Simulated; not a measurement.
Run report: AlN, single-point calculation

The run: single-point calculation of AlN (P1, 8 atoms in the cell). Method and program: DFT PBE, scalar-relativistic, plane waves, PAW, no spin polarisation.

The structure derives from a Materials Project entry. It belongs to a series of runs on one base structure; here: all atoms moved at random (sigma 0.3 A a component). Figures and captions count atoms from 1; the log counts them from 0 in places.

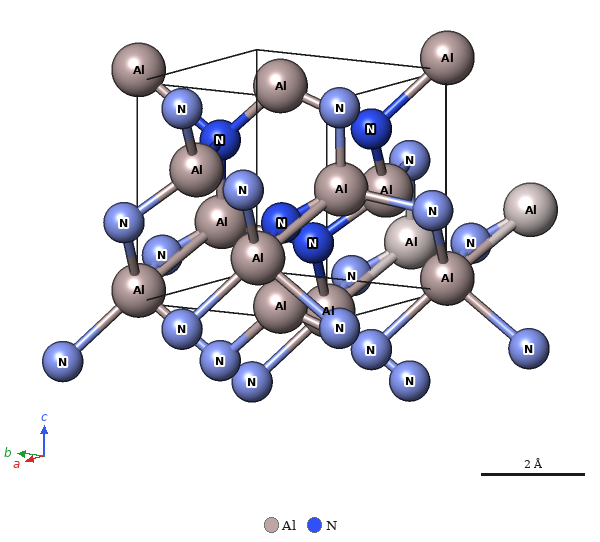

*The structure (ball-and-stick view of the cell of the calculation, seen at an oblique angle; neighbours outside the cell are drawn fainter).*

## Key numbers

```json
{"quantity": "outcome", "value": "converged"}
{"quantity": "space group (tolerance 0.01 Å)", "value": "P1 (1)"}
{"quantity": "electrons treated", "value": "32"}
{"quantity": "free energy", "value": "−3677.1960 eV"}
{"quantity": "Fermi energy", "value": "8.326 eV"}
{"quantity": "gap on the k-point mesh", "value": "0.94 eV"}
{"quantity": "pressure", "value": "70.34 GPa"}
{"quantity": "largest force (length of the vector)", "value": "55.459 eV/Å"}
{"quantity": "hardware", "value": "2 threads of Arm Neoverse V2, 24 GiB of memory available, shared host"}
{"quantity": "wall time", "value": "12 s (CPU time 23 s)"}
{"quantity": "peak memory", "value": "0.43 GiB"}
```

## Input
```yaml
crystal:
  lattice:
    - [4.3679871192, 0.0, 0.0]
    - [0.0, -4.3679871192, 0.0]
    - [0.0, 0.0, -4.3679871192]
  atoms:
    - { symbol: Al, position: [0.0181496409, 0.5418612856, 0.4119065264] }
    - { symbol: Al, position: [0.5120795786, -0.0059163698, 0.5305056773] }
    - { symbol: Al, position: [0.5143400565, 0.5498435172, -0.0469546489] }
    - { symbol: Al, position: [0.0205841228, -0.0201291043, 0.0603480401] }
    - { symbol: "N", position: [0.8241194462, 0.6728865579, 0.7413366741] }
    - { symbol: "N", position: [0.2574458918, 0.2315536349, 0.7493343761] }
    - { symbol: "N", position: [0.1166549497, 0.7936544352, 0.2509664783] }
    - { symbol: "N", position: [0.7366263134, 0.2362460433, 0.3025568765] }
basis:
  ecutwfc: 420
kpoints:
  mp_grid: { grid: [6, 6, 6] }
hamiltonian:
  xc: pbe
scf:
  occupations: { method: gaussian, width: 0.05 }
output:
  forces: true
  stress: true
  eigenvalues: true
  write_density: true
  write_potential: true
  elf: true
  volumetric_format: npy
```

Launched with:
```bash
dft run input.yaml --threads 2 --pin off --max-ram 5120MiB --backend cpu --events-out ev --progress --plain --runs-dir out
```

## Output
```
Engine: dft, aarch64-unknown-linux-gnu
Pseudopotentials: kind: paw
Pseudopotential: Al, paw, valence charge 3, recommended cutoff 420 eV (normal), Al.paw
Pseudopotential: N, paw, valence charge 5, recommended cutoff 420 eV (normal), N.paw
Functional definition: PBE
  parameter kappa = 0.804
  parameter beta = 0.06672455060314922
  exchange = pbe_x(kappa = kappa, mu = beta*pi^2/3)
  correlation = pbe_c(beta = beta)
Crystal: 8 atoms, lattice volume = 83.338 Å³
Basis set: ecut = 420 eV, 1647 PW (Γ), exchange–correlation on 60×60×60 points (8 copies of the dense FFT grid, shifted against one another)
Bands: 24, of which v1, the nominal top of the filled ones, is band 16 counted from 1 (15 counted from 0)
Symmetry: 1 space group operations
Space group: P1 (ITA 1), of the structure as read, at distance tolerance 4.4e-5 Å
k-points: 112 of 216 (time reversal used)
Non-local potential: Al, projectors of the file, l = 0: 2, l = 1: 2, l = 2: 1
Non-local potential: N, projectors of the file, l = 0: 2, l = 1: 2, l = 2: 1
PAW form: soft (Blöchl's): semilocal exchange-correlation on the pseudo side does not see the compensation charge
PAW one-centre angular grid: Al, 110 points (default); XC on 64 Gauss nodes
PAW one-centre angular grid: N, 110 points (default); XC on 64 Gauss nodes
Initial density: superposition of atomic densities (neutral atoms: chi_scale 0, normalization atom), corrected by the library's trained network
Initial wavefunctions: pseudopotential atomic-orbital guess
Functional: x = pbe(κ = 0.804, μ = 0.2195149727645171), c = pbe(β = 0.06672455060314922)
SCF iter   1: F=—  HF=-3677.204651 eV  |F-HF|=—  |Δ(HF+E_count)|=         —  Δρ=9.17e-3  dr2=6.16e-2  ethr=1.77e-3  ⟨swp⟩=7.2  Hψ=16584  notcnv=0  defer=65
preconditioner: auto → Resta (q_TF=auto, 2.326 Å⁻¹)  ε∞=4.7  [insulator: Δε(μ)=1.027 eV  Ē_g=11.979 eV  σ=0.050 eV  W_gap=1.00  n_scr=18 (ndim 8)  ℏωp=23.0 eV  f_vac=0.000  D(μ)=0.00/eV (n_scr^D=0)  ε∞_Penn≈4.7]
SCF iter   2: F=—  HF=-3677.198732 eV  |F-HF|=—  |Δ(HF+E_count)|=   5.92e-3  Δρ=4.66e-3  dr2=1.70e-2  ethr=1.92e-4  ⟨swp⟩=2.4  Hψ=4870  notcnv=0  defer=230
SCF iter   3: F=—  HF=-3677.196212 eV  |F-HF|=—  |Δ(HF+E_count)|=   2.52e-3  Δρ=7.30e-4  dr2=5.86e-4  ethr=5.32e-5  ⟨swp⟩=2.0  Hψ=4636  notcnv=0  defer=230
SCF iter   4: F=—  HF=-3677.196088 eV  |F-HF|=—  |Δ(HF+E_count)|=   1.24e-4  Δρ=1.80e-4  dr2=3.54e-5  ethr=1.83e-6  ⟨swp⟩=2.2  Hψ=4144  notcnv=0  defer=230
SCF iter   5: F=—  HF=-3677.196022 eV  |F-HF|=—  |Δ(HF+E_count)|=   6.54e-5  Δρ=3.73e-5  dr2=1.16e-6  ethr=1.11e-7  ⟨swp⟩=2.3  Hψ=4117  notcnv=0  defer=230
SCF iter   6: F=-3677.196022 eV  HF=-3677.196022 eV  |F-HF|=3.43e-8  |Δ(HF+E_count)|=   1.49e-8  Δρ=1.13e-5  dr2=9.35e-8  ethr=3.13e-10  ⟨swp⟩=14.9  Hψ=21597  notcnv=0
SCF 1 converged in 6 iterations: F = -3677.196022 eV  dr2 = 9.35e-8
  greatest PAW one-centre occupation: 0.853 electrons in one spin orbital (limit 2), on the N atom at site 6 (counted from 0), in its partial waves of l = 0
SCF converged after 6 iterations
Free energy (F): -3677.196022 eV
Harris-Foulkes:  -3677.196022 eV  (|F-HF|=3.43e-8)
Internal energy: -3677.196022 eV  (E = F + TS)
E sigma→0 (E₀):  -3677.196022 eV
Fermi energy:    8.326418 eV
--- Per-component energies (eV) ---
  E_band       = 62.256409
  E_kinetic    = 655.978834
  E_local      = -994.685218  (includes V_loc(G=0)·N_el)
  E_nonlocal   = 239.406787
  E_hartree    = 347.550930
  E_xc         = -409.610131
  E_vxc        = -434.054784  (∫ρ·V_xc dr)
  E_paw        = -2387.112448  (= ΣΔE_a)
  E_vpaw       = -99.497885  (= ΣTr[D̂ρ^β])
  E_aug_tail   = 0.000396  (compensation charges beyond the density's cutoff)
  E_ewald      = -1128.725172
  E_smearing   = -0.000000  (= −TS)
  E_closure    = -0.000000  (closes the sum)
  Σ components = -3677.196022   (vs F -3677.196022, Δ=0.00e0)
--- Forces (eV/Å), atoms counted from 1 ---
  atom   1  Al    -8.24546983    23.01128882   -14.96407838
  atom   2  Al    -0.01011922     0.21986458    -0.39046833
  atom   3  Al    -1.89115617     4.77843530    -1.62177942
  atom   4  Al   -19.10138421   -35.97576858    37.63750160
  atom   5  N     -2.61280621    -4.52587329    -1.30182612
  atom   6  N     -0.14027034    -1.26327712    -1.78699369
  atom   7  N     31.58517909    15.36274687   -21.58786487
  atom   8  N      0.41594144    -1.60744560     4.01552624
  max |Σ_I F_I| component: 8.54e-5 eV/Å
--- Stress (GPa, compression-positive) ---
       26.622017       8.780250      -8.752408
        8.780183      97.449779     -80.771004
       -8.752468     -80.771041      86.959362
  P = ⅓ Tr σ = 70.3437 GPa (703.437 kbar)
--- Band table (eV; the first three rows and the last of 112) ---
  k-point 0: bands = ["-8.4589", "-5.8958", "-5.0987", "-4.6534", "1.7022", "1.9658", "2.2102", "3.6622", "4.6957", "4.8409", "5.3212", "5.7101", "6.0612", "6.8479", "7.2962", "7.4678", "8.7969", "10.1057", "10.9848", "11.7472", "13.6845", "14.3860", "15.5033", "17.0077"]
  k-point 1: bands = ["-8.3449", "-6.0128", "-5.1453", "-4.6921", "1.8227", "2.0727", "2.4044", "3.5300", "4.3152", "4.8806", "5.3353", "5.6644", "6.0667", "6.6594", "7.0467", "7.2788", "9.1266", "10.0647", "11.1786", "12.2748", "14.0867", "14.7234", "15.8210", "17.1555"]
  k-point 2: bands = ["-8.0496", "-6.3774", "-5.2042", "-4.7207", "2.0627", "2.2571", "2.8319", "3.4563", "3.8486", "4.6677", "5.1310", "5.5697", "5.9235", "6.2604", "6.8237", "7.0631", "9.4793", "10.1156", "12.0315", "13.3238", "14.3738", "15.7215", "16.5324", "17.5982"]
  k-point 111: bands = ["-7.4074", "-6.0150", "-5.5534", "-5.1134", "0.4138", "0.8672", "1.3568", "2.1673", "5.0625", "5.5066", "5.5299", "6.2764", "7.0355", "7.3060", "7.4555", "7.8559", "10.8039", "11.7382", "13.5945", "14.5050", "14.7116", "15.0845", "16.0918", "17.4662"]
```

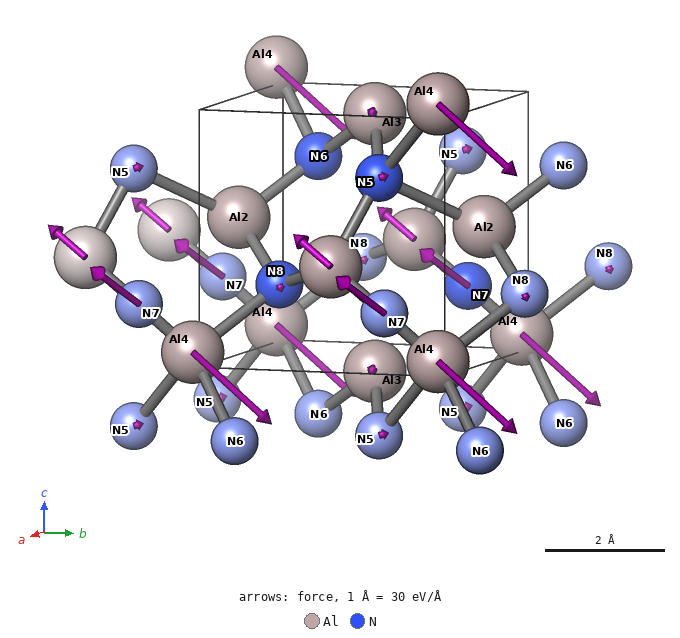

*Forces on the atoms as pink arrows (ball-and-stick view of the cell of the calculation, seen slightly off an axis; neighbours outside the cell are drawn fainter; atoms are numbered from 1 in the order of the input); the smallest are left out.*

The largest act on Al4 (55.46 eV/Å); N7 (41.23 eV/Å); Al1 (28.66 eV/Å). The geometry is not a stationary point of this energy.

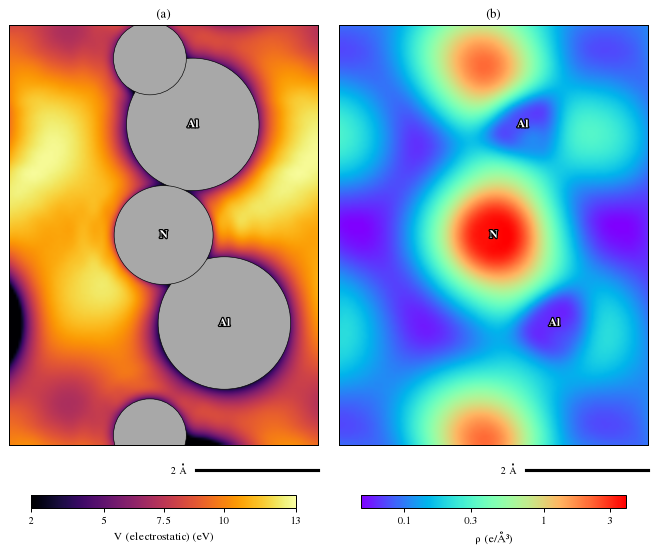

*(a) electrostatic potential (local pseudopotential plus Hartree) felt by an electron; (b) valence pseudo-density on the (11̄0) plane of the conventional cell. Grey discs, where drawn, cover atomic cores.*

The section cuts through Al and N sites. Away from the nuclei the density in this plane falls to 0.05 e/Å³ at its lowest. Outside the cores the potential energy rises away from the atoms and is highest about 1.3 Å from the nearest atoms; outside the discs it spans about 10 eV, and its zero is arbitrary. Core electrons are frozen (PAW), so the fields are smoothed inside the atomic spheres.

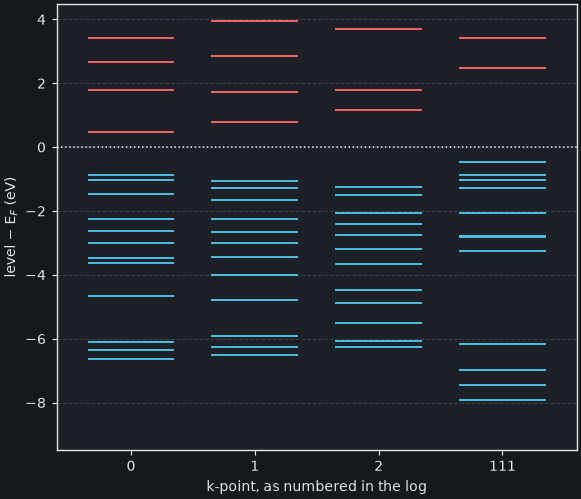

*Kohn–Sham levels near the Fermi level (dotted) at the few k-points that the log prints; levels within 0.02 eV of each other stand side by side.*

Among these points the highest filled and lowest empty levels are 0.94 eV apart, which is the gap on the mesh.
